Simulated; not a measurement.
# BCO (doublet): the correlation ladder at distance C1–B2 = 1.537 Å, cc-pVDZ, part 2 of 2

Gaussian basis; cc-pVDZ, core rule «outside noble gas», up to 3 orbitals frozen. The steps go on from the part before.

## (8) CCSDT(Q) on UHF

The input, in.yaml:

```yaml
crystal:
  periodic: [false, false, false]
  atoms:
    - {symbol: C, position_ang: [0.000000, 0.000000, 1.427300]}
    - {symbol: B, position_ang: [0.000000, 0.000000, -0.109700]}
    - {symbol: O, position_ang: [0.000000, 0.000000, -1.317600]}
basis:
  gaussian: {orbitals: cc-pVDZ}
magnetization: {spin_polarized: true, initial_magnetization: 1}
correlation: {method: ccsdt_q, electrons: outside_noble_gas}
```

Run with:

```console
dft run in.yaml --threads 1 --pin off --events-out ev --progress --plain --max-ram 2393MiB
```

The program printed:

```text
Functional definition: HF
  name "HF"
  cite "Fock, Z. Phys. 61, 126 (1930) doi:10.1007/BF01340294"
  parent pbe
  exchange = exact_x
  correlation = 0
721 factors; integrals over basis functions are off by at most 1.5e-7 eV
mean field evaluation 1: about -3731.2478 eV, gradient 3.0e1 eV
mean field evaluation 2: about -3731.2502 eV, gradient 3.0e1 eV
mean field evaluation 4: about -3735.9290 eV, gradient 2.9e0 eV
mean field evaluation 8: about -3736.0322 eV, gradient 1.5e-3 eV
mean field evaluation 16: about -3736.3226 eV, gradient 2.6e-2 eV
mean field evaluation 32: about -3736.0321 eV, gradient 7.9e-3 eV
mean field evaluation 64: about -3731.5836 eV, gradient 3.0e-1 eV
mean field evaluation 96: about -3736.3153 eV, gradient 3.1e-1 eV
mean field evaluation 128: about -3736.0322 eV, gradient 2.4e-2 eV
mean field evaluation 160: about -3736.3227 eV, gradient 1.3e-6 eV
mean field evaluation 192: about -3730.1579 eV, gradient 1.2e1 eV
mean field evaluation 224: about -3736.0298 eV, gradient 1.8e-1 eV
mean field evaluation 256: about -3736.3227 eV, gradient 5.4e-4 eV
mean field evaluation 288: about -3736.3227 eV, gradient 3.3e-3 eV
mean field evaluation 320: about -3735.5696 eV, gradient 1.8e0 eV
mean field evaluation 352: about -3734.6191 eV, gradient 3.1e0 eV
mean field evaluation 384: about -3732.9042 eV, gradient 5.3e0 eV
mean field evaluation 416: about -3732.8155 eV, gradient 3.7e0 eV
mean field evaluation 448: about -3733.6495 eV, gradient 5.1e0 eV
mean field evaluation 480: about -3731.1344 eV, gradient 9.4e0 eV
mean field evaluation 512: about -3733.5976 eV, gradient 4.0e0 eV
mean field evaluation 544: about -3735.2627 eV, gradient 1.9e-1 eV
mean field evaluation 576: about -3733.3432 eV, gradient 3.1e0 eV
mean field evaluation 608: about -3731.0023 eV, gradient 1.9e-1 eV
mean field evaluation 640: about -3731.3988 eV, gradient 1.4e0 eV
mean field evaluation 672: about -3733.7897 eV, gradient 5.9e-3 eV
mean field evaluation 704: about -3731.5841 eV, gradient 3.8e-3 eV
mean field evaluation 736: about -3736.0322 eV, gradient 1.3e-3 eV
mean field evaluation 768: about -3735.0529 eV, gradient 3.4e0 eV
mean field evaluation 800: about -3733.7852 eV, gradient 5.5e-1 eV
mean field evaluation 832: about -3733.7897 eV, gradient 4.4e-4 eV
mean field evaluation 864: about -3732.2393 eV, gradient 2.5e0 eV
mean field evaluation 896: about -3736.0321 eV, gradient 3.2e-3 eV
mean field evaluation 928: about -3735.0512 eV, gradient 5.0e-3 eV
mean field evaluation 960: about -3736.0314 eV, gradient 1.0e-1 eV
mean field evaluation 992: about -3735.1913 eV, gradient 9.6e-1 eV
mean field evaluation 1024: about -3734.6240 eV, gradient 2.7e0 eV
mean field evaluation 1056: about -3731.5836 eV, gradient 5.0e-2 eV
mean field evaluation 1088: about -3734.8250 eV, gradient 2.7e0 eV
mean field evaluation 1120: about -3730.0779 eV, gradient 6.3e0 eV
mean field evaluation 1152: about -3733.7897 eV, gradient 9.0e-4 eV
mean field -3736.32271133 eV, -137.3073270710 hartree, gradient 1.3e-6 eV, S^2 1.342642; 15 other end points of the search recorded, 0 dependent functions left out
determinant -3736.32271133 eV, -137.3073270710 hartree, with singles and doubles -3745.58677493 eV, -137.6477751288 hartree
determinant -3735.26516066 eV, -137.2684628006 hartree, with singles and doubles -3744.64599781 eV, -137.6132022071 hartree
determinant -3735.05122883 eV, -137.2606009510 hartree, with singles and doubles -3744.54254572 eV, -137.6094004132 hartree
determinant -3733.78973545 eV, -137.2142419241 hartree, with singles and doubles -3743.32185635 eV, -137.5645409060 hartree
determinant -3732.95750628 eV, -137.1836580663 hartree, with singles and doubles -3741.38792231 eV, -137.4934701412 hartree
determinant -3731.58406199 eV, -137.1331849195 hartree, with singles and doubles -3740.50592929 eV, -137.4610574953 hartree
determinant -3736.03215023 eV, -137.2966491474 hartree, with singles and doubles -3745.66234669 eV, -137.6505523395 hartree
3 core orbitals not correlated: weight in the atoms' cores, before any rotation towards them, 1.000 or more for the frozen orbitals, at most 0.000 for the correlated occupied ones
reference -3736.32271133 eV, -137.3073270710 hartree; 7, 6 occupied and 32, 33 virtual orbitals, 721 factors
second order -8.62832775 eV of doubles, -0.00000000 eV of singles
cycle   1  -8.67765910 eV  change   -4.9e-2 eV  update   1.3e-1
cycle   2  -9.16887501 eV  change   -4.9e-1 eV  update   8.4e-2
cycle   3  -9.56754669 eV  change   -4.0e-1 eV  update   4.3e-2
cycle   4  -9.63293121 eV  change   -6.5e-2 eV  update   2.6e-2
cycle   5  -9.62885957 eV  change    4.1e-3 eV  update   2.0e-2
cycle   6  -9.67150010 eV  change   -4.3e-2 eV  update   1.5e-2
cycle   7  -9.70284261 eV  change   -3.1e-2 eV  update   1.1e-2
cycle   8  -9.72594493 eV  change   -2.3e-2 eV  update   8.8e-3
cycle   9  -9.73441751 eV  change   -8.5e-3 eV  update   6.4e-3
cycle  10  -9.74812899 eV  change   -1.4e-2 eV  update   4.9e-3
cycle  11  -9.74570396 eV  change    2.4e-3 eV  update   3.9e-3
cycle  12  -9.74852845 eV  change   -2.8e-3 eV  update   1.7e-3
cycle  13  -9.75020274 eV  change   -1.7e-3 eV  update   1.5e-3
cycle  14  -9.75044530 eV  change   -2.4e-4 eV  update   9.8e-4
cycle  15  -9.75088524 eV  change   -4.4e-4 eV  update   9.0e-4
cycle  16  -9.75113921 eV  change   -2.5e-4 eV  update   7.1e-4
cycle  17  -9.75122150 eV  change   -8.2e-5 eV  update   6.7e-4
cycle  18  -9.75131256 eV  change   -9.1e-5 eV  update   6.6e-4
cycle  19  -9.75142128 eV  change   -1.1e-4 eV  update   6.6e-4
cycle  20  -9.75148404 eV  change   -6.3e-5 eV  update   6.6e-4
cycle  21  -9.75153862 eV  change   -5.5e-5 eV  update   6.6e-4
cycle  22  -9.75155718 eV  change   -1.9e-5 eV  update   6.6e-4
cycle  23  -9.75153426 eV  change    2.3e-5 eV  update   6.6e-4
cycle  24  -9.75152024 eV  change    1.4e-5 eV  update   6.6e-4
cycle  25  -9.75148537 eV  change    3.5e-5 eV  update   6.6e-4
cycle  26  -9.75148952 eV  change   -4.2e-6 eV  update   6.6e-4
cycle  27  -9.75175106 eV  change   -2.6e-4 eV  update   6.6e-4
cycle  28  -9.75261520 eV  change   -8.6e-4 eV  update   6.5e-4
cycle  29  -9.75267502 eV  change   -6.0e-5 eV  update   6.4e-4
cycle  30  -9.75360161 eV  change   -9.3e-4 eV  update   6.1e-4
cycle  31  -9.75334258 eV  change    2.6e-4 eV  update   7.0e-4
cycle  32  -9.75567220 eV  change   -2.3e-3 eV  update   5.9e-4
cycle  33  -9.75488578 eV  change    7.9e-4 eV  update   1.7e-3
cycle  34  -9.75600918 eV  change   -1.1e-3 eV  update   6.7e-4
cycle  35  -9.75675284 eV  change   -7.4e-4 eV  update   1.0e-3
cycle  36  -9.75491269 eV  change    1.8e-3 eV  update   1.5e-3
cycle  37  -9.75682604 eV  change   -1.9e-3 eV  update   1.0e-3
cycle  38  -9.75560913 eV  change    1.2e-3 eV  update   8.0e-4
cycle  39  -9.75881769 eV  change   -3.2e-3 eV  update   9.8e-4
cycle  40  -9.75611530 eV  change    2.7e-3 eV  update   2.9e-3
cycle  41  -9.75636306 eV  change   -2.5e-4 eV  update   5.2e-4
cycle  42  -9.75702540 eV  change   -6.6e-4 eV  update   2.9e-4
cycle  43  -9.75686691 eV  change    1.6e-4 eV  update   4.2e-4
cycle  44  -9.75688663 eV  change   -2.0e-5 eV  update   8.6e-5
cycle  45  -9.75702939 eV  change   -1.4e-4 eV  update   1.4e-4
cycle  46  -9.75711328 eV  change   -8.4e-5 eV  update   5.2e-5
cycle  47  -9.75710176 eV  change    1.2e-5 eV  update   6.7e-5
cycle  48  -9.75704028 eV  change    6.1e-5 eV  update   4.0e-5
cycle  49  -9.75702650 eV  change    1.4e-5 eV  update   1.8e-5
cycle  50  -9.75699421 eV  change    3.2e-5 eV  update   1.5e-5
cycle  51  -9.75698823 eV  change    6.0e-6 eV  update   1.0e-5
cycle  52  -9.75698514 eV  change    3.1e-6 eV  update   5.4e-6
cycle  53  -9.75698476 eV  change    3.8e-7 eV  update   3.0e-6
cycle  54  -9.75698363 eV  change    1.1e-6 eV  update   2.0e-6
cycle  55  -9.75698268 eV  change    9.5e-7 eV  update   1.4e-6
cycle  56  -9.75698338 eV  change   -7.0e-7 eV  update   1.2e-6
cycle  57  -9.75698412 eV  change   -7.4e-7 eV  update   1.1e-6
cycle  58  -9.75698658 eV  change   -2.5e-6 eV  update   7.9e-7
cycle  59  -9.75698767 eV  change   -1.1e-6 eV  update   5.0e-7
cycle  60  -9.75698853 eV  change   -8.6e-7 eV  update   3.8e-7
cycle  61  -9.75698878 eV  change   -2.5e-7 eV  update   2.8e-7
perturbative correction -0.07252685 eV, -0.0026653126 hartree
WARN: the results are in doubt because among natural orbitals the method converges to other amplitudes
Total energy: -3746.15222697 eV, -137.6685551079 hartree
In doubt: among natural orbitals the method converges to other amplitudes
```

It took 56 s on 1 thread of Intel Xeon Platinum 8488C, shared host; peak memory 0.47 GiB.

From the report: ⟨S²⟩ of the determinant 1.343 (pure doublet: 0.75); correlation -9.8295 eV; T1 0.044; largest double amplitude 0.37. The determinant is far from a pure spin state, so its energy mixes those of several spin states (harmless only where they are near-degenerate, as at dissociation). The program marks this result as in doubt; its last lines say why.

## (9) CASSCF and MRCISD+Q, 3 electrons in 3 orbitals

Changes to in.yaml since step 8:

```diff
@@ -8,3 +8,3 @@
   gaussian: {orbitals: cc-pVDZ}
-magnetization: {spin_polarized: true, initial_magnetization: 1}
-correlation: {method: ccsdt_q, electrons: outside_noble_gas}
+magnetization: {spin_polarized: false, initial_magnetization: 1}
+correlation: {method: fic_mrcisd_q, electrons: outside_noble_gas, active_space: {window: {electrons: 3, orbitals: 3}}}
```

Same command.

The program printed:

```text
Functional definition: HF
  name "HF"
  cite "Fock, Z. Phys. 61, 126 (1930) doi:10.1007/BF01340294"
  parent pbe
  exchange = exact_x
  correlation = 0
393 factors; integrals over basis functions are off by at most 1.2e-3 eV
mean field evaluation 1: about -3731.1134 eV, gradient 4.2e1 eV
mean field evaluation 2: about -3731.1158 eV, gradient 4.2e1 eV
mean field evaluation 4: about -3735.6645 eV, gradient 6.6e0 eV
mean field evaluation 8: about -3735.9281 eV, gradient 1.4e-1 eV
mean field evaluation 16: about -3735.9284 eV, gradient 2.0e-2 eV
mean field evaluation 32: about -3727.6490 eV, gradient 1.1e1 eV
mean field -3735.92837013 eV, -137.2928352992 hartree, gradient 1.4e-6 eV, S^2 0.750000; 1 other end points of the search recorded, 0 dependent functions left out
reference -3735.92837013 eV, -137.2928352992 hartree; 10, 9 occupied and 32, 33 virtual orbitals, 393 factors
state -3736.64515608 eV, -137.3191766969 hartree
contracted CI cycle   1: correlation 0.00000000 eV, 0.0000000000 hartree, residual 2.87e1 eV
contracted CI cycle   2: correlation -7.83319779 eV, -0.2878647094 hartree, residual 5.39e0 eV
contracted CI cycle   3: correlation -8.21403635 eV, -0.3018602681 hartree, residual 1.54e0 eV
contracted CI cycle   4: correlation -8.25304781 eV, -0.3032939128 hartree, residual 5.15e-1 eV
contracted CI cycle   5: correlation -8.25771979 eV, -0.3034656051 hartree, residual 1.91e-1 eV
contracted CI cycle   6: correlation -8.25838534 eV, -0.3034900634 hartree, residual 8.22e-2 eV
contracted CI cycle   7: correlation -8.25851004 eV, -0.3034946463 hartree, residual 3.62e-2 eV
contracted CI cycle   8: correlation -8.25853478 eV, -0.3034955555 hartree, residual 1.60e-2 eV
contracted CI cycle   9: correlation -8.25853936 eV, -0.3034957235 hartree, residual 7.15e-3 eV
contracted CI cycle  10: correlation -8.25854031 eV, -0.3034957587 hartree, residual 3.00e-3 eV
contracted CI cycle  11: correlation -8.25854047 eV, -0.3034957644 hartree, residual 1.11e-3 eV
state -3736.64515608 eV, -137.3191766969 hartree; corrected -3745.85853148 eV, -137.6577619978 hartree
state -3736.53525168 eV, -137.3151377847 hartree
contracted CI cycle   1: correlation 0.00000000 eV, 0.0000000000 hartree, residual 2.93e1 eV
contracted CI cycle   2: correlation -7.96496526 eV, -0.2927070745 hartree, residual 5.13e0 eV
contracted CI cycle   3: correlation -8.32887236 eV, -0.3060804138 hartree, residual 1.64e0 eV
contracted CI cycle   4: correlation -8.36803755 eV, -0.3075197080 hartree, residual 5.49e-1 eV
contracted CI cycle   5: correlation -8.37384976 eV, -0.3077333025 hartree, residual 2.25e-1 eV
contracted CI cycle   6: correlation -8.37483963 eV, -0.3077696797 hartree, residual 8.53e-2 eV
contracted CI cycle   7: correlation -8.37497161 eV, -0.3077745300 hartree, residual 3.73e-2 eV
contracted CI cycle   8: correlation -8.37499430 eV, -0.3077753639 hartree, residual 1.41e-2 eV
contracted CI cycle   9: correlation -8.37499784 eV, -0.3077754937 hartree, residual 5.58e-3 eV
contracted CI cycle  10: correlation -8.37499833 eV, -0.3077755118 hartree, residual 2.25e-3 eV
contracted CI cycle  11: correlation -8.37499842 eV, -0.3077755153 hartree, residual 9.86e-4 eV
state -3736.53525168 eV, -137.3151377847 hartree; corrected -3745.84372453 eV, -137.6572178525 hartree
state -3736.64515608 eV, -137.3191766969 hartree; corrected -3745.85853148 eV, -137.6577619978 hartree
Total energy: -3745.85853148 eV, -137.6577619978 hartree
```

Wall time 1.5 s (1 thread of Intel Xeon Platinum 8488C, shared host).

From the report: 5 determinants; active occupations 1.94, 1.00, 0.06.

## (10) CASSCF and NEVPT2, 3 electrons in 3 orbitals

Changes to in.yaml since step 9:

```diff
@@ -9,2 +9,2 @@
 magnetization: {spin_polarized: false, initial_magnetization: 1}
-correlation: {method: fic_mrcisd_q, electrons: outside_noble_gas, active_space: {window: {electrons: 3, orbitals: 3}}}
+correlation: {method: sc_nevpt2, electrons: outside_noble_gas, active_space: {window: {electrons: 3, orbitals: 3}}}
```

Launched as before.

The program printed:

```text
Functional definition: HF
  name "HF"
  cite "Fock, Z. Phys. 61, 126 (1930) doi:10.1007/BF01340294"
  parent pbe
  exchange = exact_x
  correlation = 0
393 factors; integrals over basis functions are off by at most 1.2e-3 eV
mean field evaluation 1: about -3731.1134 eV, gradient 4.2e1 eV
mean field evaluation 2: about -3731.1158 eV, gradient 4.2e1 eV
mean field evaluation 4: about -3735.6645 eV, gradient 6.6e0 eV
mean field evaluation 8: about -3735.9281 eV, gradient 1.4e-1 eV
mean field evaluation 16: about -3735.9284 eV, gradient 2.0e-2 eV
mean field evaluation 32: about -3727.6490 eV, gradient 1.1e1 eV
mean field -3735.92837013 eV, -137.2928352992 hartree, gradient 1.4e-6 eV, S^2 0.750000; 1 other end points of the search recorded, 0 dependent functions left out
reference -3735.92837013 eV, -137.2928352992 hartree; 10, 9 occupied and 32, 33 virtual orbitals, 393 factors
state -3736.64515608 eV, -137.3191766969 hartree
state -3736.64515608 eV, -137.3191766969 hartree; corrected -3744.97745504 eV, -137.6253830358 hartree
state -3736.53525168 eV, -137.3151377847 hartree
state -3736.53525168 eV, -137.3151377847 hartree; corrected -3745.08470909 eV, -137.6293245496 hartree
state -3736.53525168 eV, -137.3151377847 hartree; corrected -3745.08470909 eV, -137.6293245496 hartree
the orbitals are reached from a further start. From the first start the search ends at -3736.64515608 eV, -137.3191766969 hartree
WARN: the results are in doubt because another end's mean lies 0.110 eV lower, and its corrected mean 0.107 eV higher
Total energy: -3745.08470909 eV, -137.6293245496 hartree
In doubt: another end's mean lies 0.110 eV lower, and its corrected mean 0.107 eV higher
```

Run time: 0.96 s. Hardware: 1 thread of Intel Xeon Platinum 8488C, shared host.

From the report: 2 determinants; active occupations 1.93, 1.00, 0.07. The program marks this result as in doubt; its last lines say why.

## (11) CASSCF and NEVPT2, 11 electrons in 11 orbitals

Changes to in.yaml since step 10:

```diff
@@ -9,2 +9,2 @@
 magnetization: {spin_polarized: false, initial_magnetization: 1}
-correlation: {method: sc_nevpt2, electrons: outside_noble_gas, active_space: {window: {electrons: 3, orbitals: 3}}}
+correlation: {method: sc_nevpt2, electrons: outside_noble_gas, active_space: {window: {electrons: 11, orbitals: 11}, shells: [{species: B, l: s, shell: 2}, {species: B, l: p, shell: 2}, {species: C, l: s, shell: 2}, {species: C, l: p, shell: 2}, {species: O, l: p, shell: 2}]}}
```

Launched as before.

The program printed:

```text
Functional definition: HF
  name "HF"
  cite "Fock, Z. Phys. 61, 126 (1930) doi:10.1007/BF01340294"
  parent pbe
  exchange = exact_x
  correlation = 0
721 factors; integrals over basis functions are off by at most 1.5e-7 eV
mean field evaluation 1: about -3731.1134 eV, gradient 4.2e1 eV
mean field evaluation 2: about -3731.1158 eV, gradient 4.2e1 eV
mean field evaluation 4: about -3735.6645 eV, gradient 6.6e0 eV
mean field evaluation 8: about -3735.9282 eV, gradient 1.4e-1 eV
mean field evaluation 16: about -3735.9284 eV, gradient 2.0e-2 eV
mean field evaluation 32: about -3727.6490 eV, gradient 1.1e1 eV
mean field -3735.92841343 eV, -137.2928368904 hartree, gradient 1.4e-6 eV, S^2 0.750000; 1 other end points of the search recorded, 0 dependent functions left out
reference -3735.92841343 eV, -137.2928368904 hartree; 10, 9 occupied and 32, 33 virtual orbitals, 721 factors
state -3740.33616653 eV, -137.4548188292 hartree
state -3740.33616653 eV, -137.4548188292 hartree; corrected -3744.97156836 eV, -137.6251667045 hartree
Total energy: -3744.97156836 eV, -137.6251667045 hartree
Checks for a lower state left out: starts, orbital_swaps
```

Run time: 19 s. Hardware: 1 thread of Intel Xeon Platinum 8488C, shared host.

From the report: 53,336 determinants; active occupations 1.98, 1.98, 1.96, 1.95, 1.92, 1.00, 0.09, 0.04, 0.04, 0.03, 0.01.

## (12) Natural occupations

Natural occupations of the CASSCF valence state about the gap (report; correlated orbitals 2 to 11): 1.977, 1.956, 1.946, 1.922, 1.003, 0.086, 0.044, 0.043, 0.029, 0.013. The count of effectively unpaired electrons, Σ n²(2 − n)², is 1.09; a single determinant of this spin has 1.

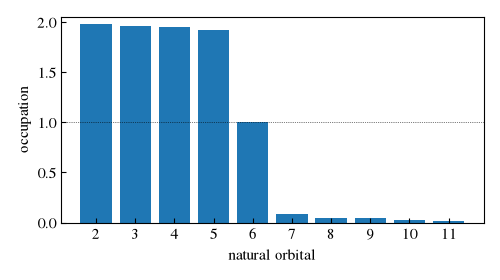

Natural occupations of the CASSCF valence state.

## (13) All levels against the top one

No level here is safe as a reference; RCCSDT(Q) serves as a yardstick only. Rows without a time come out of other runs: HF, MP2 and CCSD of CCSD(T), CCSDT of CCSDT(Q), CASSCF and MRCISD of the multireference runs.

Differences are taken before rounding.

| method | energy from the lowest RHF (meV) | from RCCSDT(Q) (meV) | time |
| --- | --- | --- | --- |
| RHF | 0.0 | +10170.0 |  |
| UHF | -394.3 | +9775.7 |  |
| RMP2 | -9079.7 | +1090.3 |  |
| UMP2 | -9022.6 | +1147.4 |  |
| CISD | -8799.7 | +1370.3 | 3.2 s |
| RCCSD | -9735.8 | +434.2 |  |
| UCCSD | -9718.8 | +451.3 |  |
| RCCSD(T) | -10100.4 | +69.6 | 2.4 s |
| UCCSD(T) | -10083.1 | +87.0 | 5.5 s |
| BCCD(T) | -10101.2 | +68.9 | 2.7 s |
| RCCSDT | -10139.7 | +30.3 |  |
| UCCSDT | -10151.3 | +18.7 |  |
| RCCSDT(Q) | -10170.0 | 0 | 33 s |
| UCCSDT(Q) | -10223.9 | -53.8 | 56 s |
| CASSCF pair | -716.8 | +9453.3 |  |
| MRCISD pair | -8975.3 | +1194.7 |  |
| MRCISD+Q pair | -9930.2 | +239.9 | 1.5 s |
| CASSCF valence | -4407.8 | +5762.2 |  |
| NEVPT2 valence | -9043.2 | +1126.8 | 19 s |

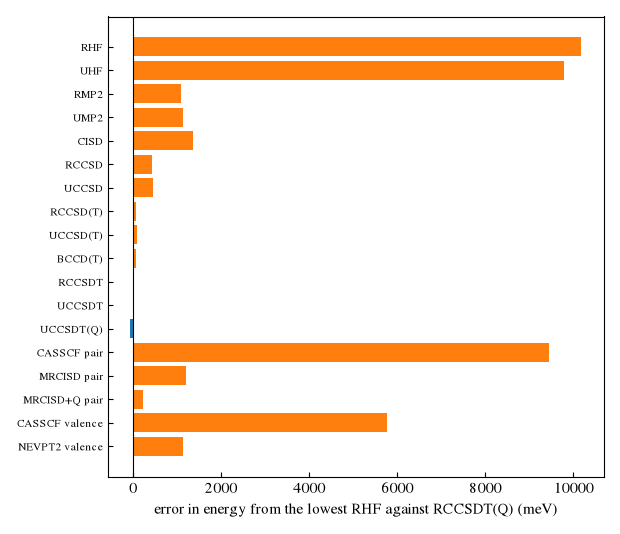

How far each level lands from RCCSDT(Q).

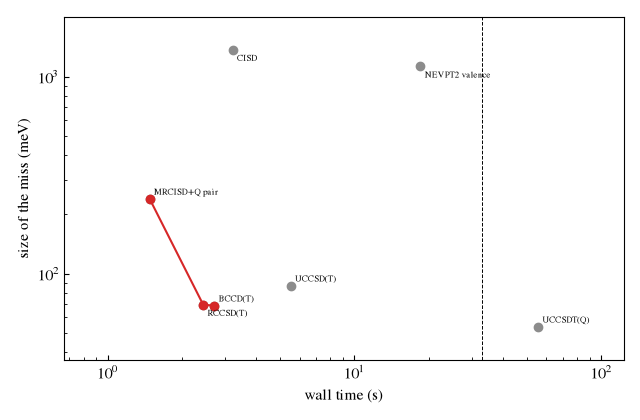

Accuracy for the time spent; red marks the levels that beat every quicker one drawn (of those quicker than the yardstick), and the dashed line is the time of RCCSDT(Q). Times are from a shared host.

Not comparable, so not listed: CASSCF and NEVPT2, 3 electrons in 3 orbitals (they don't share determinant, frozen orbitals or solution with the rows shown, or repeat one).

The program flags UCCSDT(Q) as in doubt (see the logs), so those rows may rest on another solution; read them beside their warnings.

## (14) What came out

What follows sums up all 2 parts.

| quantity | value |
| --- | --- |
| RCCSDT(Q) below the RHF energy | -10.1700 eV |
| RMP2 from RCCSDT(Q) | +1090.3 meV |
| UMP2 from RCCSDT(Q) | +1147.4 meV |
| RCCSD from RCCSDT(Q) | +434.2 meV |
| RCCSD(T) from RCCSDT(Q) | +69.6 meV |
| UCCSD(T) from RCCSDT(Q) | +87.0 meV |
| UCCSDT(Q) from RCCSDT(Q) | -53.8 meV |
| MRCISD+Q pair from RCCSDT(Q) | +239.9 meV |
| NEVPT2 valence from RCCSDT(Q) | +1126.8 meV |
| T1 diagnostic | 0.031 |
| effectively unpaired electrons | 1.09 |

**Reading.** RCCSD(T) lands +69.6 meV from the yardstick (0.7 % of the correlation energy). One determinant dominates. Warnings: spin contamination.
